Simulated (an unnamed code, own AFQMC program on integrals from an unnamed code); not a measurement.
# BNH₂ (triplet): AFQMC on the coupled-cluster ladder at scale of all distances = 0.889, cc-pVDZ, part 2 of 2

unnamed code, Gaussian basis, and an in-house AFQMC program on its integrals; all values are calculated; cc-pVDZ, frozen cores. Earlier steps stand in the parts before.

### Step 9. CCSDT(Q) on UHF

Contents of in.yaml:

```yaml
crystal:
  periodic: [false, false, false]
  atoms:
    - {symbol: B, position_ang: [0.000000, 0.000000, 0.763516]}
    - {symbol: N, position_ang: [0.000000, 0.000000, -0.452153]}
    - {symbol: H, position_ang: [0.000000, -0.747605, -0.953036]}
    - {symbol: H, position_ang: [0.000000, 0.747605, -0.953036]}
basis:
  gaussian: {orbitals: cc-pVDZ}
magnetization: {spin_polarized: true, initial_magnetization: 2}
correlation: {method: ccsdt_q, electrons: outside_noble_gas}
```

Started as:

```console
$ dft run in.yaml --threads 1 --pin off --events-out ev --progress --plain --max-ram 1382MiB
```

The program printed, cut to the lines that bear on the results:

```text
Functional definition: HF
  name "HF"
  cite "Fock, Z. Phys. 61, 126 (1930) doi:10.1007/BF01340294"
  parent pbe
[...]
706 factors; integrals over basis functions are off by at most 2.1e-7 eV
[...]
mean field -2181.06957624 eV, -80.1528285447 hartree, gradient 2.9e-6 eV, S^2 2.016349; 1 other end points of the search recorded, 0 dependent functions left out
determinant -2181.06957624 eV, -80.1528285447 hartree, with singles and doubles -2187.05879850 eV, -80.3729284033 hartree
determinant -2178.89132111 eV, -80.0727791452 hartree, with singles and doubles -2184.74939938 eV, -80.2880595510 hartree
2 core orbitals not correlated: weight in the atoms' cores, before any rotation towards them, 1.000 or more for the frozen orbitals, at most 0.000 for the correlated occupied ones
reference -2181.06957624 eV, -80.1528285447 hartree; 6, 4 occupied and 30, 32 virtual orbitals, 706 factors
second order -5.50906641 eV of doubles, -0.00000000 eV of singles
cycle   1  -5.81804109 eV  change   -3.1e-1 eV  update   5.5e-2
[...]
cycle  15  -6.14445617 eV  change    8.2e-7 eV  update   4.3e-7
perturbative correction -0.00987867 eV, -0.0003630344 hartree
Total energy: -2187.22391108 eV, -80.3789961785 hartree
```

Wall time 17 s (1 thread of Intel Xeon Platinum 8259CL at 2.50GHz (Skylake/Cascade Lake), shared host); peak memory 0.25 GiB.

From the report: ⟨S²⟩ of the determinant 2.016 (pure triplet: 2.00); correlation -6.1543 eV; T1 0.014; largest double amplitude 0.06.

### Step 10. Phaseless AFQMC, CISD trial on UHF

It reads the integrals that the CCSD(T) run on this determinant wrote.

Started as:

```console
$ afqmc ham --method phaseless --trial cisd --walkers 60 --populations 1 --least-time 40 --time-step 0.005 --steps-per-block 50 --equilibration-blocks 28 --max-blocks 300 --target-error 0.00038 --factor-cut 1e-05 --start spin_pure --seed 3780 --release-times 0.24,0.51,0.99,1.62,2.4 --release-step 0.03 --release-every 4 --taylor-order 6
```

The program printed:

```text
orbitals 36  electrons 6 4  factors 289 of 353
reference energy -80.15282734 Eh
CCSD correlation -0.22011443 Eh in 11 cycles, weight of the determinant in the CISD state 0.9255
energy of the start -80.372589 Eh
 block  time / (1/Eh)  mean weight  energy / Eh
     1     0.250  0.9973  -80.371668
     2     0.500  1.0030  -80.374588
     3     0.750  0.9988  -80.375171
     4     1.000  0.9977  -80.374158
     5     1.250  1.0030  -80.374571
     6     1.500  1.0009  -80.373980
     7     1.750  1.0017  -80.378259
     8     2.000  0.9972  -80.377344
     9     2.250  1.0001  -80.375909
    10     2.500  0.9995  -80.376132
    13     3.250  1.0000  -80.377064
    19     4.750  0.9965  -80.386796
    25     6.250  0.9995  -80.382091
    31     7.750  1.0001  -80.379654
    37     9.250  1.0010  -80.377828
    43    10.750  1.0000  -80.382696
    49    12.250  1.0029  -80.382768
    55    13.750  1.0016  -80.376343
    61    15.250  1.0010  -80.374272
    67    16.750  0.9993  -80.377899
    73    18.250  0.9979  -80.377065
    79    19.750  0.9976  -80.379330
    85    21.250  0.9988  -80.374818
    91    22.750  1.0007  -80.390616
    97    24.250  1.0000  -80.376528
   103    25.750  0.9982  -80.376603
   109    27.250  0.9997  -80.376355
   115    28.750  0.9982  -80.378879
   121    30.250  0.9988  -80.375218
   127    31.750  1.0000  -80.387755
   133    33.250  1.0019  -80.380836
   139    34.750  0.9988  -80.377468
   145    36.250  0.9984  -80.375259
   151    37.750  1.0016  -80.394376
   157    39.250  1.0001  -80.377770
   163    40.750  1.0029  -80.382211
   169    42.250  0.9999  -80.378896
   175    43.750  1.0007  -80.374829
   181    45.250  1.0018  -80.378501
   187    46.750  1.0003  -80.377390
   193    48.250  1.0012  -80.375207
   199    49.750  0.9995  -80.376167
   205    51.250  0.9990  -80.377614
   211    52.750  1.0009  -80.379344
   217    54.250  1.0019  -80.381829
   223    55.750  1.0036  -80.382421
   229    57.250  0.9964  -80.377562
   235    58.750  1.0005  -80.378149
   241    60.250  1.0000  -80.379932
   247    61.750  0.9979  -80.382362
blocks merged  error / Eh  count
     1  0.000253  220
     2  0.000299  110
     4  0.000329  55
     8  0.000363  27
    16  0.000481  13
released: time / (1/Eh)  energy / Eh  error  mean overlap
  0.24  -80.379550  0.000354  0.9894
  0.51  -80.379535  0.000363  0.9838
  0.99  -80.379078  0.000307  0.9839
  1.62  -80.378361  0.000332  1.0054
  2.40  -80.379451  0.000425  0.9899
energy -80.379409 +/- 0.000363 Eh
```

Energy -2187.2352 ± 0.0099 eV. Caveats: constraint bias not in the error. The error still grows with block length (0.0090 to 0.0131 eV), so the bar may be too small.

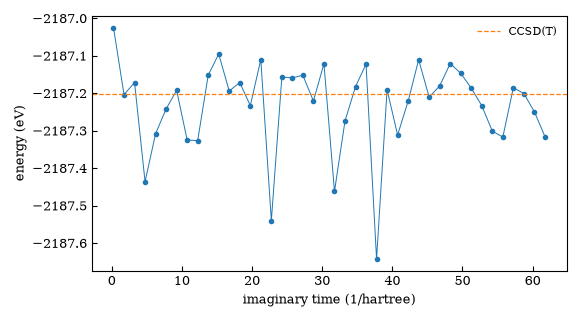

Block energies along the walk.

### Step 11. Phaseless AFQMC, single-determinant trial on UHF

It reads the integrals that the CCSD(T) run on this determinant wrote.

Started as:

```console
$ afqmc ham --method phaseless --trial hf --walkers 120 --populations 1 --least-time 40 --time-step 0.005 --steps-per-block 20 --equilibration-blocks 112 --max-blocks 600 --target-error 0.00114 --factor-cut 1e-05 --start spin_pure --seed 9231 --taylor-order 6
```

The program printed:

```text
orbitals 36  electrons 6 4  factors 289 of 353
reference energy -80.15282734 Eh
CCSD correlation -0.22011443 Eh in 11 cycles, weight of the determinant in the CISD state 0.9255
energy of the start -80.153233 Eh
 block  time / (1/Eh)  mean weight  energy / Eh
     1     0.100  1.0023  -80.226973
     2     0.200  1.0021  -80.275525
     3     0.300  1.0009  -80.291650
     4     0.400  1.0012  -80.314383
     5     0.500  1.0001  -80.320302
     6     0.600  0.9991  -80.327403
     7     0.700  1.0034  -80.339414
     8     0.800  1.0008  -80.351928
     9     0.900  1.0012  -80.375856
    10     1.000  0.9975  -80.376115
    18     1.800  1.0002  -80.393615
    35     3.500  1.0000  -80.355856
    52     5.200  0.9990  -80.388050
    69     6.900  1.0004  -80.391690
    86     8.600  0.9997  -80.377434
   103    10.300  0.9980  -80.373277
   120    12.000  1.0010  -80.400088
   137    13.700  1.0020  -80.402065
   154    15.400  0.9996  -80.394689
   171    17.100  0.9986  -80.374361
   188    18.800  1.0015  -80.390127
   205    20.500  0.9993  -80.378686
   222    22.200  1.0000  -80.362321
   239    23.900  1.0014  -80.346351
   256    25.600  1.0019  -80.376785
   273    27.300  1.0023  -80.393858
   290    29.000  1.0030  -80.376666
   307    30.700  0.9963  -80.326902
   324    32.400  0.9991  -80.393118
   341    34.100  0.9968  -80.368100
   358    35.800  1.0021  -80.386169
   375    37.500  0.9999  -80.381856
   392    39.200  0.9989  -80.400562
   409    40.900  1.0003  -80.397020
   426    42.600  0.9980  -80.391105
   443    44.300  0.9988  -80.370331
   460    46.000  0.9985  -80.357864
   477    47.700  0.9997  -80.362226
   494    49.400  1.0009  -80.376107
   511    51.100  1.0005  -80.388759
   528    52.800  1.0002  -80.381827
   545    54.500  0.9992  -80.373244
   562    56.200  0.9994  -80.369599
   579    57.900  1.0015  -80.383701
   596    59.600  0.9981  -80.365964
   613    61.300  0.9994  -80.357084
   630    63.000  0.9985  -80.360232
   647    64.700  1.0016  -80.369984
   664    66.400  1.0012  -80.411630
   681    68.100  1.0012  -80.399754
   698    69.800  1.0005  -80.389384
blocks merged  error / Eh  count
     1  0.000772  600
     2  0.001014  300
     4  0.001305  150
     8  0.001622  75
    16  0.001997  37
    32  0.002460  18
    64  0.003051  9
energy -80.380698 +/- 0.002460 Eh
```

Hardware: 1 thread of Intel Xeon Platinum 8259CL at 2.50GHz (Skylake/Cascade Lake), shared host.

Energy -2187.2702 ± 0.0669 eV. Caveats: constraint bias not in the error; error above the target. The error still grows with block length (0.0543 to 0.0830 eV), so the bar may be too small.

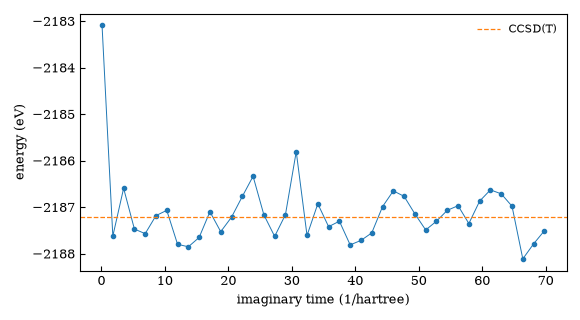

Block energies along the walk.

### Step 12. Free-projection AFQMC, CISD trial on UHF

It reads the integrals that the CCSD(T) run on this determinant wrote.

Started as:

```console
$ afqmc ham --method free --trial cisd --walkers 60 --time-step 0.03 --max-blocks 80 --target-error 0.00038 --factor-cut 1e-05 --seed 1238 --times 0,0.21,0.42,0.81,1.2,1.8,2.4,3 --taylor-order 8
```

The program printed:

```text
orbitals 36  electrons 6 4  factors 289 of 353
reference energy -80.15282734 Eh
CCSD correlation -0.22011443 Eh in 11 cycles, weight of the determinant in the CISD state 0.9255
repeat  energy at the last time / Eh  error
    10  -80.379888  0.000844
    20  -80.379661  0.000515
    30  -80.380170  0.000555
    40  -80.380382  0.000551
    50  -80.380099  0.000458
    60  -80.379591  0.000403
    70  -80.379557  0.000405
    80  -80.379516  0.000366
time / (1/Eh)  energy / Eh  error  mean overlap
  0.00  -80.373454  0.000151  1.0819
  0.21  -80.376660  0.000194  1.0829
  0.42  -80.377678  0.000180  1.0895
  0.81  -80.378156  0.000190  1.1054
  1.20  -80.378614  0.000209  1.1047
  1.80  -80.378844  0.000259  1.1168
  2.40  -80.379230  0.000303  1.1288
  3.00  -80.379516  0.000366  1.1085
energy -80.379516 +/- 0.000366 Eh
```

Energy -2187.2380 ± 0.0100 eV. Caveats: remainder of the start not in the error.

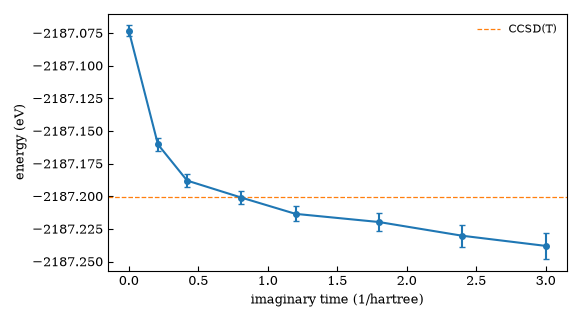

Energy against projection time, with error bars.

### Step 13. AFQMC on the ladder

On the UHF determinant, counted from CCSDT(Q) (a yardstick, not exact):

```
                                                             level  energy (eV)  from CCSDT(Q) (meV)  statistical error (meV)
                                                                HF   -2181.0695              +6154.4                                  
                                                               MP2   -2186.5786               +645.3                                  
                                                              CCSD   -2187.0592               +164.7                                  
                                                           CCSD(T)   -2187.2009                +23.0                                  
                                                          CCSDT(Q)   -2187.2239                  0.0                                  
               Phaseless AFQMC, CISD trial, step 0.005, 60 walkers   -2187.2352                -11.2                      9.9
Phaseless AFQMC, single-determinant trial, step 0.005, 120 walkers   -2187.2702                -46.3                     66.9
          Free-projection AFQMC, CISD trial, step 0.03, 60 walkers   -2187.2380                -14.1                     10.0
```

The functionals' totals stand on their own zeros and serve differences with other points: PBE -2190.446 eV; r2SCAN -2192.439 eV; PBE0 -2190.914 eV; B3LYP -2193.618 eV; wB97M-V -2192.375 eV; B2PLYP -2191.155 eV.

### Step 14. Results

The summary covers parts 1 to 2.

| quantity | value |
| --- | --- |
| CCSD(T) on UHF from CCSDT(Q) | +23.0 meV |
| Phaseless AFQMC, CISD trial on UHF from CCSDT(Q) | -11.2 ± 9.9 meV |
| Phaseless AFQMC, single-determinant trial on UHF from CCSDT(Q) | -46.3 ± 66.9 meV |
| Free-projection AFQMC, CISD trial on UHF from CCSDT(Q) | -14.1 ± 10.0 meV |

**Reading.** On UHF the phaseless walk with the CISD trial lies -11.2 meV from CCSDT(Q), within three error bars. Free projection has no constraint; at the last time it gives -14.1 ± 10.0 meV, and from a start that isn't spin pure other spins can mix in. Error bars are statistical and leave out the constraint, the time step and what remains of the start.
